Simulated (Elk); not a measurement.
## PbF2 (Fluorocronite): optical spectra by all-electron TDDFT kernels and BSE

Wanted: ε₂ and ε(0) of PbF2 (Fluorocronite) at five levels, with cost.

Program: Elk 11.2.3 (patched build). Level of theory: PBE with a scissors shift, linear response and BSE, all-electron APW+lo. Results are calculated unless marked as measured.

The database entry behind the starting cell differs from later determinations by our own check (0.1 to 0.3 % short, probably kX units), so it need not match the best structure at ambient conditions.

### 1. Starting point

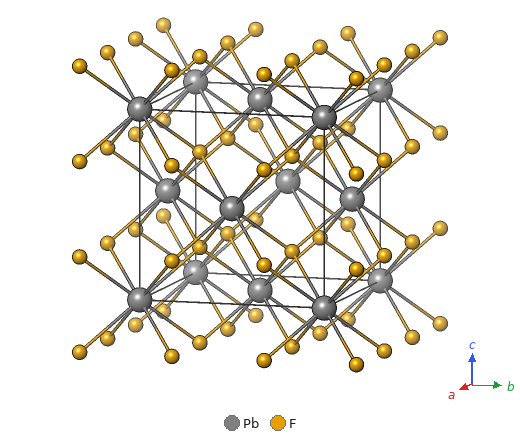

The starting structure, seen slightly off an axis (lead grey, fluorine orange). This picture shows the conventional cell, with its axes. Some periodic images of atoms are drawn too.

The cell and positions come from the Crystallography Open Database and are kept as given unless a step says otherwise. This is not the form that PbF2 usually takes at ambient conditions. Spin-orbit coupling is left out unless a step names it.

### 2. Ground state

Input file elk.in:

```
tasks
  0

xctype
  20

rgkmax
  7.0

gmaxvr
  14.0

lmaxo
  7

lorbcnd
  .true.

tshift
  .false.

ngridk
  6 6 6

swidth
  0.0005

maxscl
  80

sppath
  './'

avec
  0.0000000000 5.6005057265 5.6005057265
  5.6005057265 0.0000000000 5.6005057265
  5.6005057265 5.6005057265 -0.0000000000

atoms
  2
  'Pb.in'
  1
  0.0000000000 0.0000000000 0.0000000000
  'F.in'
  2
  0.2500000000 0.2500000000 0.2500000000
  0.7500000000 0.7500000000 0.7500000000
```

On the command line:

```console
OMP_NUM_THREADS=8 elk > log
```

Numbers of over 12 decimals in the logs are rounded to 6 here.

Output:

```text
┌─────────────────────────┐
│ Elk code version 11.2.3 │
└─────────────────────────┘

All units are atomic (Hartree, Bohr, etc.)

┌─────────────────────────────────────────────────┐
│ Ground-state run starting from atomic densities │
└─────────────────────────────────────────────────┘

Lattice vectors :
   0.000000000       5.600505726       5.600505726
   5.600505726       0.000000000       5.600505726
   5.600505726       5.600505726      -0.000000000

Reciprocal lattice vectors :
 -0.5609480299      0.5609480299      0.5609480299
  0.5609480299     -0.5609480299      0.5609480299
  0.5609480299      0.5609480299     -0.5609480299

Unit cell volume      :    351.3271661
Brillouin zone volume :   0.7060376691

Muffin-tin inner radius fraction :   0.1000000000E-01

Nuclei treated as point charges

Species : 1 (Pb)
 parameters loaded from : Pb.in
 name : lead
 nuclear charge    :   -82.00000000
 electronic charge :    82.00000000
 atomic mass :    377702.4943
 muffin-tin radius :    2.800000000
 number of radial points in muffin-tin :   1393
 inner part over the whole radius :   0.9993555083E-02
 number on inner part of muffin-tin    :   1001
 approximate nuclear radius :   0.1047603524E-03
 number of mesh points to nuclear radius :    525
 atomic positions (lattice), magnetic fields (Cartesian) :
  1 :   0.00000000  0.00000000  0.00000000    0.00000000  0.00000000  0.00000000

Species : 2 (F)
 parameters loaded from : F.in
 name : fluorine
 nuclear charge    :   -9.000000000
 electronic charge :    9.000000000
 atomic mass :    34631.97045
 muffin-tin radius :    2.000000000
 number of radial points in muffin-tin :    593
 inner part over the whole radius :   0.9949055222E-02
 number on inner part of muffin-tin    :    410
 approximate nuclear radius :   0.5278478738E-04
 number of mesh points to nuclear radius :    175
 atomic positions (lattice), magnetic fields (Cartesian) :
  1 :   0.25000000  0.25000000  0.25000000    0.00000000  0.00000000  0.00000000
  2 :  -0.25000000 -0.25000000 -0.25000000    0.00000000  0.00000000  0.00000000

Total number of atoms per unit cell :    3
Total muffin-tin volume :    158.9729659
 ratio of muffin-tin to unit cell volume :   0.4524926655

Spin treatment :
 spin-unpolarised

Number of Bravais lattice symmetries :   48
Number of crystal symmetries         :   48
Crystal has inversion symmetry
Real symmetric eigensolver will be used

k-point grid :      6     6     6
k-point offset :    0.000000000       0.000000000       0.000000000
k-point set is reduced with full crystal symmetry group
Total number of k-points :       16

Muffin-tin radius times maximum |G+k| :    7.000000000
 using average radius
Maximum |G+k| for APW functions       :    3.088235294
Maximum (1/2)|G+k|²                   :    4.768598616
Maximum |G| for potential and density :    14.00000000
[...]
Fermi                       :    -0.114956
 sum of occupied eigenvalues :     -13063.125372375
 electron kinetic            :      24573.014330941
 core electron kinetic       :      24390.600880174
 Coulomb                     :     -45290.151169560
 Coulomb potential           :     -37090.476657757
 nuclear-nuclear             :     -1522.8630064548
 electron-nuclear            :     -50469.587366426
 Hartree                     :      6702.2992033209
 Madelung                    :     -26744.912840681
 xc potential                :     -545.66304555866
 exchange                    :     -405.95641924038
 correlation                 :     -5.660939
 electron entropic           :    -0.10951399657863E-11
 total energy                :     -21128.754197225

Density of states at Fermi energy :   0.1998905643E-06
 (states/Hartree/unit cell)

Estimated indirect band gap :   0.1926168064
 from k-point 16 to k-point 13
Estimated direct band gap   :   0.1940789969
 at k-point 13

Charges :
 core                        :    72.00000000
 valence                     :    28.00000000
 interstitial                :    1.721678770
 muffin-tins (core leakage)
  species : 1 (Pb)
   atom 1                    :    79.78741405     (  0.1217959138E-02)
  species : 2 (F)
   atom 1                    :    9.245453591     ( -0.2954245488E-06)
   atom 2                    :    9.245453591     ( -0.2954245488E-06)
 total in muffin-tins        :    98.27832123
 total calculated charge     :    99.99804424
 total charge                :    100.0000000
 error                       :   0.1955756414E-02

[... loops left out ...]

┌──────────────────┐
│ Loop number : 17 │
└──────────────────┘

Energies :
 Fermi                       :     0.43555509249857E-01
 sum of occupied eigenvalues :     -13052.269486802
 electron kinetic            :      24569.976924828
 core electron kinetic       :      24389.318381631
 Coulomb                     :     -45287.365384240
 Coulomb potential           :     -37084.551322273
 nuclear-nuclear             :     -1522.8630064548
 electron-nuclear            :     -50469.570401974
 Hartree                     :      6705.0680241881
 Madelung                    :     -26745.089723104
 xc potential                :     -537.69508935716
 exchange                    :     -405.49062191878
 correlation                 :     -5.661304
 electron entropic           :    -0.11641986837326E-11
 total energy                :     -21128.540385181

Density of states at Fermi energy :   0.1998926192E-06
 (states/Hartree/unit cell)

Estimated indirect band gap :   0.1635696584
 from k-point 15 to k-point 13
Estimated direct band gap   :   0.1680461093
 at k-point 13

Charges :
 core                        :    72.00000000
 valence                     :    28.00000000
 interstitial                :    1.963326836
 muffin-tins (core leakage)
  species : 1 (Pb)
   atom 1                    :    80.05152952     (  0.1158790548E-02)
  species : 2 (F)
   atom 1                    :    8.992571821     ( -0.2954233387E-06)
   atom 2                    :    8.992571821     ( -0.2954233387E-06)
 total in muffin-tins        :    98.03667316
 total calculated charge     :    99.99807415
 total charge                :    100.0000000
 error                       :   0.1925848123E-02

┌──────────────────────────────┐
│ Self-consistent loop stopped │
└──────────────────────────────┘

Warning : core states of species 1 leak from the muffin-tin :   0.1158790548E-02

Wrote STATE.OUT
```

It took 9.6 s on 8 threads of Intel Xeon Platinum 8488C (Sapphire Rapids), shared host; peak memory 0.19 GiB.

Gap 4.45 eV, least direct gap 4.57 eV on this mesh.

### 3. TB09 potential

The TB09 potential is fitted to give wider gaps than a GGA at the cost of a density functional; the difference of the two least direct gaps sets the scissors shift.

elk.in, as its differences from that of step 2:

```diff
@@ -4,3 +4,3 @@
 xctype
-  20
+  100 208 12
 
@@ -28,3 +28,12 @@
 maxscl
-  80
+  35
+
+mixtype
+  3
+
+epspot
+  1.e-5
+
+epsengy
+  1.0
```

On the command line:

```console
OMP_NUM_THREADS=8 elk > log
```

Output:

```text
┌─────────────────────────┐
│ Elk code version 11.2.3 │
└─────────────────────────┘

All units are atomic (Hartree, Bohr, etc.)

┌─────────────────────────────────────────────────┐
│ Ground-state run starting from atomic densities │
└─────────────────────────────────────────────────┘

Lattice vectors :
   0.000000000       5.600505726       5.600505726
   5.600505726       0.000000000       5.600505726
   5.600505726       5.600505726      -0.000000000

Reciprocal lattice vectors :
 -0.5609480299      0.5609480299      0.5609480299
[...]
atom 1                    :    79.98034014     (  0.1034996058E-02)
  species : 2 (F)
   atom 1                    :    9.196994791     ( -0.2954292460E-06)
   atom 2                    :    9.196994791     ( -0.2954292460E-06)
 total in muffin-tins        :    98.37432973
 total calculated charge     :    99.99814255
 total charge                :    100.0000000
 error                       :   0.1857445844E-02

Tran-Blaha '09 constant c :    1.467742653

┌──────────────────────────────┐
│ Self-consistent loop stopped │
└──────────────────────────────┘

Warning : core states of species 1 leak from the muffin-tin :   0.1034996058E-02

Wrote STATE.OUT
[key lines of the parts left out:]
total energy                :     -20716.494267519
```

Elapsed: 40 s, on 8 threads; peak memory 0.36 GiB.

Gap 5.93 eV, least direct gap 5.99 eV on this mesh. The potential's own target was not met, but the gap had settled. The shift taken is 1.421 eV.

### 4. Shifted mesh for spectra

Spectra converge faster on a mesh shifted off the symmetry points, so the states are solved again there.

elk.in, as its differences from that of step 3:

```diff
@@ -4,3 +4,3 @@
 xctype
-  100 208 12
+  20
 
@@ -22,3 +22,3 @@
 ngridk
-  6 6 6
+  4 4 4
 
@@ -28,12 +28,9 @@
 maxscl
-  35
+  80
 
-mixtype
-  3
+vkloff
+  0.05 0.15 0.25
 
-epspot
-  1.e-5
-
-epsengy
-  1.0
+nempty
+  10
```

On the command line:

```console
OMP_NUM_THREADS=8 elk > log
```

Output:

```text
┌─────────────────────────┐
│ Elk code version 11.2.3 │
└─────────────────────────┘

All units are atomic (Hartree, Bohr, etc.)

┌─────────────────────────────────────────────────┐
│ Ground-state run starting from atomic densities │
└─────────────────────────────────────────────────┘

Lattice vectors :
   0.000000000       5.600505726       5.600505726
   5.600505726       0.000000000       5.600505726
   5.600505726       5.600505726      -0.000000000

Reciprocal lattice vectors :
 -0.5609480299      0.5609480299      0.5609480299
[...]
muffin-tins (core leakage)
  species : 1 (Pb)
   atom 1                    :    80.05158358     (  0.1158824571E-02)
  species : 2 (F)
   atom 1                    :    8.992525969     ( -0.2954230900E-06)
   atom 2                    :    8.992525969     ( -0.2954230900E-06)
 total in muffin-tins        :    98.03663552
 total calculated charge     :    99.99809387
 total charge                :    100.0000000
 error                       :   0.1906125480E-02

┌──────────────────────────────┐
│ Self-consistent loop stopped │
└──────────────────────────────┘

Warning : core states of species 1 leak from the muffin-tin :   0.1158824571E-02

Wrote STATE.OUT
[key lines of the parts left out:]
total energy                :     -21128.540329443
```

The job ended after 16 s (8 threads; peak memory 0.22 GiB).

Gap 4.45 eV, least direct gap 4.63 eV on this mesh.

### 5. Independent particles

The simplest spectrum: a sum over transitions, no local fields.

elk.in, as its differences from that of step 4:

```diff
@@ -1,3 +1,4 @@
 tasks
-  0
+  120
+  121
 
@@ -24,8 +25,2 @@
 
-swidth
-  0.0005
-
-maxscl
-  80
-
 vkloff
@@ -35,2 +30,20 @@
   10
+
+swidth
+  0.00551
+
+scissor
+  0.05221
+
+gmaxrf
+  2.5
+
+wplot
+  299 100 0
+  0.0 0.5510
+
+optcomp
+  1 1
+  2 2
+  3 3
```

On the command line:

```console
OMP_NUM_THREADS=8 elk > log
```

Output:

```text
┌─────────────────────────────────┐
│ Elk code version 11.2.3 started │
└─────────────────────────────────┘

Info(readinput): the functional depends on the density's gradient
 muffin-tin radial points multiplied by    2.00000
 (not where nrmtscf is given)

┌────────────────────┐
│ Current task : 120 │
└────────────────────┘

Info(genpmat): 1 of 64 k-points
Info(genpmat): 2 of 64 k-points
[... further progress lines ...]

Info(writepmat):
 momentum matrix elements written to file PMAT.OUT

┌────────────────────┐
│ Current task : 121 │
└────────────────────┘
Info(dielectric): 1 of 64 k-points
Info(dielectric): 2 of 64 k-points
[... further progress lines ...]

Info(dielectric):
 dielectric tensor written to EPSILON_ij.OUT
 optical conductivity written to SIGMA_ij.OUT
 for components
  i = 1, j = 1
  i = 2, j = 2
  i = 3, j = 3

┌──────────────────┐
│ Elk code stopped │
└──────────────────┘
```

Run time: 2.5 s. Hardware: 8 threads; peak memory 0.14 GiB.

ε(0) = 3.21, tallest peak 5.80 at 8.57 eV.

### 6. RPA with local fields

Local fields come in through the Hartree kernel.

elk.in, as its differences from that of step 5:

```diff
@@ -1,4 +1,3 @@
 tasks
-  120
-  121
+  320
 
@@ -38,3 +37,3 @@
 gmaxrf
-  2.5
+  1.5
 
@@ -48,2 +47,5 @@
   3 3
+
+fxctype
+  1
```

On the command line:

```console
OMP_NUM_THREADS=8 elk > log
```

Output:

```text
┌─────────────────────────────────┐
│ Elk code version 11.2.3 started │
└─────────────────────────────────┘

Info(readinput): the functional depends on the density's gradient
 muffin-tin radial points multiplied by    2.00000
 (not where nrmtscf is given)

┌────────────────────┐
│ Current task : 320 │
└────────────────────┘
Info(tddftlr): 1 of 64 k-points
Info(tddftlr): 2 of 64 k-points
[... further progress lines ...]

Info(tddftlr):
 Dielectric tensor written to EPSILON_TDDFT_ij.OUT
 Inverse written to EPSINV_TDDFT_ij.OUT
 Macroscopic part written to EPSM_TDDFT_ij.OUT
 for components
  i = 1, j = 1
  i = 2, j = 2
  i = 3, j = 3

 Faraday angle parameters Δδ and Δβ written to FARADAY.OUT
 MOKE Kerr angle written to KERR_TDDFT.OUT
 Magnetic linear dichroism (MLD) spectrum written to MLD.OUT

 Note that the q-vector is zero and therefore the head of the
 tensor is a 3 × 3 matrix and the wings are 3 × ngrf matrices

┌──────────────────┐
│ Elk code stopped │
└──────────────────┘
```

It took 5 s on 8 threads; peak memory 0.15 GiB.

ε(0) = 2.92, tallest peak 5.59 at 9.48 eV.

### 7. Bootstrap kernel

The bootstrap kernel is long-ranged and tied to the screening, and can bind an exciton.

elk.in, as its differences from that of step 6:

```diff
@@ -49,3 +49,3 @@
 fxctype
-  1
+  210
```

On the command line:

```console
OMP_NUM_THREADS=8 elk > log
```

Output:

```text
┌─────────────────────────────────┐
│ Elk code version 11.2.3 started │
└─────────────────────────────────┘

Info(readinput): the functional depends on the density's gradient
 muffin-tin radial points multiplied by    2.00000
 (not where nrmtscf is given)

┌────────────────────┐
│ Current task : 320 │
└────────────────────┘
Info(tddftlr): 1 of 64 k-points
Info(tddftlr): 2 of 64 k-points
[... further progress lines ...]
Info(tddftlr): done 10 bootstrap iterations
 head of matrix v⁻¹⸍² f_xc v⁻¹⸍² :   0.2407736949
  multiplied by -4π gives α :   -3.025651484

Info(tddftlr):
 Dielectric tensor written to EPSILON_TDDFT_ij.OUT
 Inverse written to EPSINV_TDDFT_ij.OUT
 Macroscopic part written to EPSM_TDDFT_ij.OUT
 for components
  i = 1, j = 1
  i = 2, j = 2
  i = 3, j = 3

 Faraday angle parameters Δδ and Δβ written to FARADAY.OUT
 MOKE Kerr angle written to KERR_TDDFT.OUT
 Magnetic linear dichroism (MLD) spectrum written to MLD.OUT

 Note that the q-vector is zero and therefore the head of the
 tensor is a 3 × 3 matrix and the wings are 3 × ngrf matrices

┌──────────────────┐
│ Elk code stopped │
└──────────────────┘
```

Elapsed: 5.1 s, on 8 threads; peak memory 0.15 GiB.

ε(0) = 3.47, tallest peak 8.67 at 6.67 eV.

### 8. Adiabatic LDA kernel

A local kernel lacks the 1/q² term that binds excitons in a solid.

elk.in, as its differences from that of step 7:

```diff
@@ -49,3 +49,3 @@
 fxctype
-  210
+  3
```

On the command line:

```console
OMP_NUM_THREADS=8 elk > log
```

Output:

```text
┌─────────────────────────────────┐
│ Elk code version 11.2.3 started │
└─────────────────────────────────┘

Info(readinput): the functional depends on the density's gradient
 muffin-tin radial points multiplied by    2.00000
 (not where nrmtscf is given)

┌────────────────────┐
│ Current task : 320 │
└────────────────────┘
Info(tddftlr): 1 of 64 k-points
Info(tddftlr): 2 of 64 k-points
[... further progress lines ...]

Info(tddftlr):
 Dielectric tensor written to EPSILON_TDDFT_ij.OUT
 Inverse written to EPSINV_TDDFT_ij.OUT
 Macroscopic part written to EPSM_TDDFT_ij.OUT
 for components
  i = 1, j = 1
  i = 2, j = 2
  i = 3, j = 3

 Faraday angle parameters Δδ and Δβ written to FARADAY.OUT
 MOKE Kerr angle written to KERR_TDDFT.OUT
 Magnetic linear dichroism (MLD) spectrum written to MLD.OUT

 Note that the q-vector is zero and therefore the head of the
 tensor is a 3 × 3 matrix and the wings are 3 × ngrf matrices

┌──────────────────┐
│ Elk code stopped │
└──────────────────┘
```

The job ended after 5.8 s (8 threads; peak memory 0.15 GiB; 34 s of CPU time).

ε(0) = 3.06, tallest peak 5.88 at 9.48 eV.

### 9. Inverse dielectric matrix

The static inverse dielectric matrix screens the electron-hole attraction in the next steps.

elk.in, as its differences from that of step 8:

```diff
@@ -1,3 +1,3 @@
 tasks
-  320
+  180
 
@@ -37,3 +37,3 @@
 gmaxrf
-  1.5
+  2.5
 
@@ -47,5 +47,2 @@
   3 3
-
-fxctype
-  3
```

On the command line:

```console
OMP_NUM_THREADS=8 elk > log
```

Output:

```text
┌─────────────────────────────────┐
│ Elk code version 11.2.3 started │
└─────────────────────────────────┘

Info(readinput): the functional depends on the density's gradient
 muffin-tin radial points multiplied by    2.00000
 (not where nrmtscf is given)

┌────────────────────┐
│ Current task : 180 │
└────────────────────┘

Info(epsinv): 1 of 8 q-points
Info(epsinv): 2 of 8 q-points
[... further progress lines ...]

Info(writeepsinv):
 inverse RPA dielectric function, ϵ⁻¹(G,G',q,w), written to EPSINV.OUT

┌──────────────────┐
│ Elk code stopped │
└──────────────────┘
```

Run time: 81 s. Hardware: 8 threads; peak memory 0.15 GiB; 10 min of CPU time.

### 10. BSE

Light makes an electron and a hole together. The Bethe-Salpeter equation adds their screened attraction and their exchange, in a window of bands around the gap.

elk.in, as its differences from that of step 9:

```diff
@@ -1,3 +1,5 @@
 tasks
-  180
+  185
+  186
+  187
 
@@ -48,2 +50,8 @@
 
+nvbse
+  4
+
+ncbse
+  4
+
 sppath
```

On the command line:

```console
OMP_NUM_THREADS=8 elk > log
```

Output:

```text
┌─────────────────────────────────┐
│ Elk code version 11.2.3 started │
└─────────────────────────────────┘

Info(readinput): the functional depends on the density's gradient
 muffin-tin radial points multiplied by    2.00000
 (not where nrmtscf is given)

┌────────────────────┐
│ Current task : 185 │
└────────────────────┘

Info(writehmlbse): setting up BSE Hamiltonian matrix
Info(hmlxbse): 1 of 64 k-points
Info(hmlxbse): 2 of 64 k-points
[... further progress lines ...]

Info(writehmlbse): BSE Hamiltonian matrix written to HMLBSE.OUT

┌────────────────────┐
│ Current task : 186 │
└────────────────────┘
Info(writeevbse): diagonalising the BSE Hamiltonian matrix

Info(writeevbse):
 BSE eigenvectors and eigenvalues written to EVBSE.OUT
 BSE eigenvalues written to EIGVAL_BSE.OUT

┌────────────────────┐
│ Current task : 187 │
└────────────────────┘

Info(dielectric_bse):
 dielectric tensor written to EPSILON_BSE_ij.OUT
 for components
  i = 1, j = 1
  i = 2, j = 2
  i = 3, j = 3

┌──────────────────┐
│ Elk code stopped │
└──────────────────┘
```

It took 46 s on 8 threads; peak memory 0.23 GiB.

ε(0) = 2.94, tallest peak 10.7 at 5.47 eV; lowest state 5.144 eV.

The ε₂, BSE has structure finer than the step of the table below, so its rows give means over 0.5 eV, whole bins alone (the curve runs from 0 to 14.9 eV). Peaks (eV: height): 5.47: 10.7, 6.47: 4.72, 7.37: 4.28.

Broadening 0.15 eV; scissors 1.42 eV from TB09; shifted mesh; transition window only; mean of xx, yy and zz. Limits: finite bands, cutoff and mesh; coarse k mesh; exciton not shown settled in the k mesh. Table of ε₂, BSE by photon energy; means over each step:

```
photon energy (eV)  ε₂, BSE
               0.5  0.00790
               1.0   0.0165
               1.5   0.0269
               2.0   0.0403
               2.5   0.0596
               3.0   0.0900
               3.5    0.145
               4.0    0.271
               4.5    0.719
               5.0     4.94
               5.5     7.84
               6.0     3.43
               6.5     4.00
               7.0     3.50
               7.5     3.76
               8.0     2.15
               8.5     1.55
               9.0     1.49
               9.5     1.36
              10.0    0.906
              10.5    0.829
              11.0    0.492
              11.5    0.270
              12.0    0.197
              12.5    0.235
              13.0    0.288
              13.5    0.302
              14.0    0.142
              14.5   0.0956
```

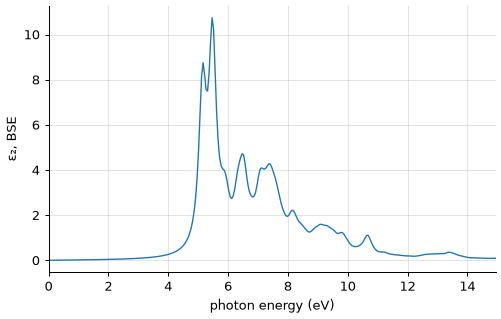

ε₂, BSE against photon energy.

[end of part 1 of 2]

[Paths, hosts, dates, memory and timing lines, banners, echoed tables and standing remarks are left out of the program output.]

[Logs are printed without paths, hosts, clocks, repeated set-up lines and the standing remarks that a program may print on its own settings, such as how far it seeks lower states.]

[Runs of the session that timed out or met a known fault of the program may be left out.]

[Hosts, paths, dates, database ids (printed as entryN), source tags and the programs' standing remarks are cut or masked in the printed files.]
